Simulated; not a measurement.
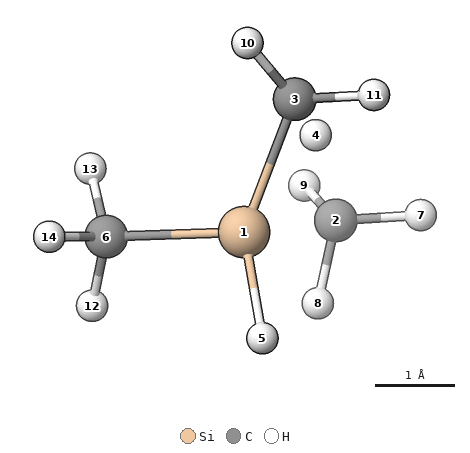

The structure as given in the input (ball-and-stick view, seen at a tilt; atoms are numbered from 1 in the order of the input). Bond lengths as drawn: C–H 1.08 to 1.09 Å, C–Si 1.83 to 1.89 Å and H–Si 1.48 Å.

**Geometry relaxation, with input and output: C$_{3}$H$_{10}$Si (part 1 of 2)**

System: C$_{3}$H$_{10}$Si.
Method: RKS PBE0-D4/def2-SVP.

The input holds or restrains some coordinates. Figures and captions count atoms from 1; the log counts them from 0 in places.

## The input
```yaml
crystal:
  periodic: [false, false, false]
  atoms:
    - {symbol: Si, position_ang: [-0.607600, 0.669600, 0.133100]}
    - {symbol: C, position_ang: [1.681400, 0.112400, 0.023400]}
    - {symbol: C, position_ang: [-0.499900, 0.302000, -1.653200]}
    - {symbol: H, position_ang: [0.779600, -0.121700, -1.008300]}
    - {symbol: H, position_ang: [-0.732800, 1.836600, 1.035500]}
    - {symbol: C, position_ang: [-1.204200, -0.804000, 1.163900]}
    - {symbol: H, position_ang: [2.374500, 0.746900, -0.522400]}
    - {symbol: H, position_ang: [1.699000, 0.470300, 1.049200]}
    - {symbol: H, position_ang: [2.066400, -0.903900, 0.068800]}
    - {symbol: H, position_ang: [-1.385500, -0.110700, -2.142500]}
    - {symbol: H, position_ang: [-0.161800, 1.139600, -2.264800]}
    - {symbol: H, position_ang: [-0.771200, -0.818100, 2.159900]}
    - {symbol: H, position_ang: [-0.953700, -1.742300, 0.680500]}
    - {symbol: H, position_ang: [-2.284200, -0.776800, 1.276800]}
basis:
  gaussian: {orbitals: def2-SVP}
hamiltonian: {xc: pbe0, dispersion: d4}
relax: {f_tol: 0.04, max_steps: 150, escape_saddle: false, constraints: [{distance: [1, 3]}, {distance: [0, 1]}, {distance: [2, 3]}]}
```

Run as:
```bash
dft run in.yaml --threads 4 --pin off --events-out ev --progress --plain --max-ram 9574MiB
```

## Output
```
Functional definition: PBE0
  name "PBE0"
  cite "Adamo & Barone, J. Chem. Phys. 110, 6158 (1999) doi:10.1063/1.478522"
  cite "Perdew, Burke & Ernzerhof, Phys. Rev. Lett. 77, 3865 (1996) doi:10.1103/PhysRevLett.77.3865"
  parent pbe
  parameter a = 0.25
  parameter kappa = 0.804
  parameter beta = 0.06672455060314922
  exchange = (1 - a)*pbe_x(kappa = kappa, mu = beta*pi^2/3) + a*exact_x
  correlation = pbe_c(beta = beta)
1216 factors; integrals over basis functions are off by at most 3.8e-4 eV
mean field evaluation 1: about -11124.5046 eV, gradient 6.8e1 eV
mean field evaluation 2: about -11113.2134 eV, gradient 8.7e1 eV
mean field evaluation 4: about -11135.9558 eV, gradient 4.9e0 eV
mean field evaluation 8: about -11136.0232 eV, gradient 4.2e-1 eV
mean field evaluation 16: about -11136.0237 eV, gradient 2.2e-5 eV
mean field -11136.02370882 eV, -409.2413230312 hartree, gradient 2.2e-5 eV, S^2 0.000000; 0 other end points of the search recorded, 0 dependent functions left out
the calculation of the forces begins
reference -11136.02373766 eV, -409.2413240908 hartree; 21, 21 occupied and 89, 89 virtual orbitals, 1216 factors
relax step   1: F+E_penalty+E_count = -11136.25275482 eV  Δ(F+E_penalty+E_count) = +0.000e0 eV  max|allowed force component| = 1.625e0 eV/Å  Δτ_max = 0.0000 Å  (28 SCF iters, accepted)
  distance C 1 - H 3 held at 1.390126 Å   reaction = -1.2781e0 eV/Å
  distance Si 0 - C 1 held at 2.358395 Å   reaction = +2.0611e0 eV/Å
  distance C 2 - H 3 held at 1.494168 Å   reaction = +5.2898e-1 eV/Å
these checks for a lower state are left out or cut short: starts, cluster_reference, orbital_swaps, neighbouring_geometries, increment
1216 factors; integrals over basis functions are off by at most 4.0e-4 eV
mean field -11136.25799273 eV, -409.2499328061 hartree, gradient 2.0e-5 eV, S^2 0.000000; 0 other end points of the search recorded, 0 dependent functions left out
the calculation of the forces begins
reference -11136.25802193 eV, -409.2499338793 hartree; 21, 21 occupied and 89, 89 virtual orbitals, 1216 factors
relax step   2: F+E_penalty+E_count = -11136.48074243 eV  Δ(F+E_penalty+E_count) = -2.280e-1 eV  max|allowed force component| = 4.834e-1 eV/Å  Δτ_max = 0.1925 Å  (28 SCF iters, accepted)
  distance C 1 - H 3 held at 1.390126 Å   reaction = -1.9027e0 eV/Å
  distance Si 0 - C 1 held at 2.358395 Å   reaction = +1.7875e0 eV/Å
  distance C 2 - H 3 held at 1.494168 Å   reaction = -1.1683e-1 eV/Å
these checks for a lower state are left out or cut short: starts, cluster_reference, orbital_swaps, neighbouring_geometries, increment
1216 factors; integrals over basis functions are off by at most 4.1e-4 eV
mean field -11136.30878118 eV, -409.2517992473 hartree, gradient 5.9e-5 eV, S^2 0.000000; 0 other end points of the search recorded, 0 dependent functions left out
the calculation of the forces begins
reference -11136.30881034 eV, -409.2518003188 hartree; 21, 21 occupied and 89, 89 virtual orbitals, 1216 factors
relax step   3: F+E_penalty+E_count = -11136.53234651 eV  Δ(F+E_penalty+E_count) = -5.160e-2 eV  max|allowed force component| = 3.404e-1 eV/Å  Δτ_max = 0.1127 Å  (25 SCF iters, accepted)
  distance C 1 - H 3 held at 1.390126 Å   reaction = -1.9795e0 eV/Å
  distance Si 0 - C 1 held at 2.358395 Å   reaction = +1.9026e0 eV/Å
  distance C 2 - H 3 held at 1.494168 Å   reaction = +8.8419e-2 eV/Å
these checks for a lower state are left out or cut short: starts, cluster_reference, orbital_swaps, neighbouring_geometries, increment
1216 factors; integrals over basis functions are off by at most 4.1e-4 eV
mean field evaluation 32: about -11136.3217 eV, gradient 4.3e-2 eV
mean field -11136.32860911 eV, -409.2525279101 hartree, gradient 6.8e-5 eV, S^2 0.000000; 0 other end points of the search recorded, 0 dependent functions left out
the calculation of the forces begins
reference -11136.32863821 eV, -409.2525289795 hartree; 21, 21 occupied and 89, 89 virtual orbitals, 1216 factors
relax step   4: F+E_penalty+E_count = -11136.55184132 eV  Δ(F+E_penalty+E_count) = -1.949e-2 eV  max|allowed force component| = 2.671e-1 eV/Å  Δτ_max = 0.1000 Å  (25 SCF iters, accepted)
  distance C 1 - H 3 held at 1.390126 Å   reaction = -1.9849e0 eV/Å
  distance Si 0 - C 1 held at 2.358395 Å   reaction = +1.9348e0 eV/Å
  distance C 2 - H 3 held at 1.494168 Å   reaction = +4.4414e-1 eV/Å
these checks for a lower state are left out or cut short: starts, cluster_reference, orbital_swaps, neighbouring_geometries, increment
1216 factors; integrals over basis functions are off by at most 4.1e-4 eV
mean field -11136.33627296 eV, -409.2528095514 hartree, gradient 5.5e-5 eV, S^2 0.000000; 0 other end points of the search recorded, 0 dependent functions left out
the calculation of the forces begins
reference -11136.33630212 eV, -409.2528106230 hartree; 21, 21 occupied and 89, 89 virtual orbitals, 1216 factors
relax step   5: F+E_penalty+E_count = -11136.55921385 eV  Δ(F+E_penalty+E_count) = -7.373e-3 eV  max|allowed force component| = 1.957e-1 eV/Å  Δτ_max = 0.0975 Å  (25 SCF iters, accepted)
  distance C 1 - H 3 held at 1.390126 Å   reaction = -2.0327e0 eV/Å
  distance Si 0 - C 1 held at 2.358395 Å   reaction = +1.9202e0 eV/Å
  distance C 2 - H 3 held at 1.494168 Å   reaction = +7.0368e-1 eV/Å
these checks for a lower state are left out or cut short: starts, cluster_reference, orbital_swaps, neighbouring_geometries, increment
1216 factors; integrals over basis functions are off by at most 4.1e-4 eV
mean field -11136.34146017 eV, -409.2530001779 hartree, gradient 4.1e-5 eV, S^2 0.000000; 0 other end points of the search recorded, 0 dependent functions left out
the calculation of the forces begins
reference -11136.34148932 eV, -409.2530012490 hartree; 21, 21 occupied and 89, 89 virtual orbitals, 1216 factors
relax step   6: F+E_penalty+E_count = -11136.56426126 eV  Δ(F+E_penalty+E_count) = -5.047e-3 eV  max|allowed force component| = 1.067e-1 eV/Å  Δτ_max = 0.0321 Å  (25 SCF iters, accepted)
  distance C 1 - H 3 held at 1.390126 Å   reaction = -2.0472e0 eV/Å
  distance Si 0 - C 1 held at 2.358395 Å   reaction = +1.9556e0 eV/Å
  distance C 2 - H 3 held at 1.494168 Å   reaction = +8.0805e-1 eV/Å
these checks for a lower state are left out or cut short: starts, cluster_reference, orbital_swaps, neighbouring_geometries, increment
1216 factors; integrals over basis functions are off by at most 4.1e-4 eV
mean field -11136.34322859 eV, -409.2530651663 hartree, gradient 3.2e-5 eV, S^2 0.000000; 0 other end points of the search recorded, 0 dependent functions left out
the calculation of the forces begins
reference -11136.34325775 eV, -409.2530662379 hartree; 21, 21 occupied and 89, 89 virtual orbitals, 1216 factors
relax step   7: F+E_penalty+E_count = -11136.56583391 eV  Δ(F+E_penalty+E_count) = -1.573e-3 eV  max|allowed force component| = 4.894e-2 eV/Å  Δτ_max = 0.0279 Å  (26 SCF iters, accepted)
  distance C 1 - H 3 held at 1.390126 Å   reaction = -2.0795e0 eV/Å
  distance Si 0 - C 1 held at 2.358395 Å   reaction = +1.9972e0 eV/Å
  distance C 2 - H 3 held at 1.494168 Å   reaction = +9.0466e-1 eV/Å
these checks for a lower state are left out or cut short: starts, cluster_reference, orbital_swaps, neighbouring_geometries, increment
1216 factors; integrals over basis functions are off by at most 4.1e-4 eV
mean field -11136.34380882 eV, -409.2530864892 hartree, gradient 4.0e-5 eV, S^2 0.000000; 0 other end points of the search recorded, 0 dependent functions left out
the calculation of the forces begins
reference -11136.34383799 eV, -409.2530875610 hartree; 21, 21 occupied and 89, 89 virtual orbitals, 1216 factors
relax step   8: F+E_penalty+E_count = -11136.56630141 eV  Δ(F+E_penalty+E_count) = -4.675e-4 eV  max|allowed force component| = 3.726e-2 eV/Å  Δτ_max = 0.0201 Å  (25 SCF iters, accepted)
  distance C 1 - H 3 held at 1.390126 Å   reaction = -2.1174e0 eV/Å
  distance Si 0 - C 1 held at 2.358395 Å   reaction = +2.0277e0 eV/Å
  distance C 2 - H 3 held at 1.494168 Å   reaction = +9.3738e-1 eV/Å
1216 factors; integrals over basis functions are off by at most 4.1e-4 eV
mean field evaluation 64: about -11136.3436 eV, gradient 2.8e-1 eV
```

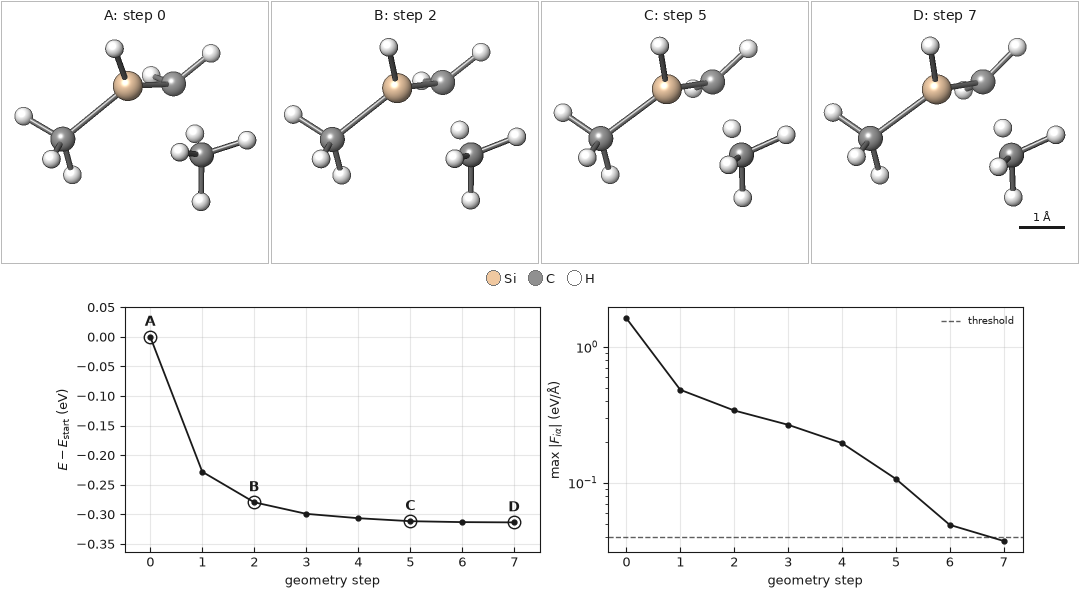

Frames of the restrained relaxation (ball-and-stick view, seen at a tilt) above the curves, on which the letters mark them (the first geometry is step 0 here and step 1 in the log).

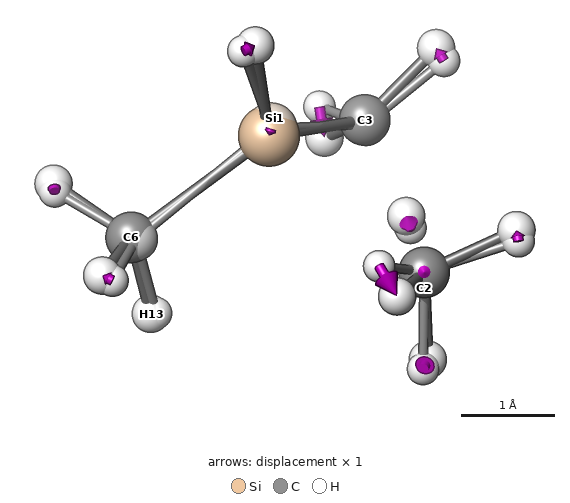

Start (faint) and end (solid) with the displacements as pink arrows, at true length (ball-and-stick view, seen at a tilt). The two geometries are laid on each other by the best rigid fit. The atom that moves furthest after the best rigid fit is H8 (0.41 Å). Largest moves by element: H 0.41 Å, C 0.09 Å, Si 0.08 Å. Among the contacts that change: Si1–C6 1.895 → 1.862 Å, Si1–C3 1.827 → 1.805 Å, C2–H8 1.087 → 1.107 Å, Si1–H5 1.481 → 1.500 Å. Among the angles that change: C3–Si1–H5 139.4° → 127.3°, H10–C3–H11 106.9° → 113.8°, H5–Si1–C6 104.8° → 111.7°. Over 7 geometry steps the energy falls by 0.314 eV. The largest force component goes from 1.6 to 0.037 eV/Å. (Atoms are counted from 1 in the order of the input.)

```
mean field -11136.34380882 eV, -409.2530864892 hartree, gradient 4.0e-5 eV, S^2 0.000000; 1 other end points of the search recorded, 0 dependent functions left out
the calculation of the forces begins
reference -11136.34383799 eV, -409.2530875610 hartree; 21, 21 occupied and 89, 89 virtual orbitals, 1216 factors
Total energy: -11136.56633057 eV, -409.2612640128 hartree
Atom 0 at    -0.590498     0.597157     0.163801 Å, force     1.993844    -0.404841    -0.067399 eV/Å
Atom 1 at     1.723721     0.147734     0.097183 Å, force    -0.501365     0.524418     1.564883 eV/Å
Atom 2 at    -0.513940     0.356028    -1.623870 Å, force     0.804194    -0.157363     0.461863 eV/Å
Atom 3 at     0.749759     0.045801    -0.889457 Å, force    -2.272451     0.050002    -1.960654 eV/Å
Atom 4 at    -0.689972     1.898860     0.902683 Å, force     0.000391     0.007231     0.001360 eV/Å
Atom 5 at    -1.266578    -0.817946     1.168327 Å, force    -0.001319     0.003009    -0.000417 eV/Å
Atom 6 at     2.287469     0.833864    -0.554613 Å, force    -0.002520     0.005891    -0.002764 eV/Å
Atom 7 at     2.072199     0.320712     1.133122 Å, force    -0.007362    -0.000240    -0.003016 eV/Å
```

Timing: the PBE0-D4/def2-SVP run behind this (14 atoms in its input) took 13 s (wall time) on 4 threads of Arm Neoverse V1. The host was shared, so the time is rough. The program was a development build.
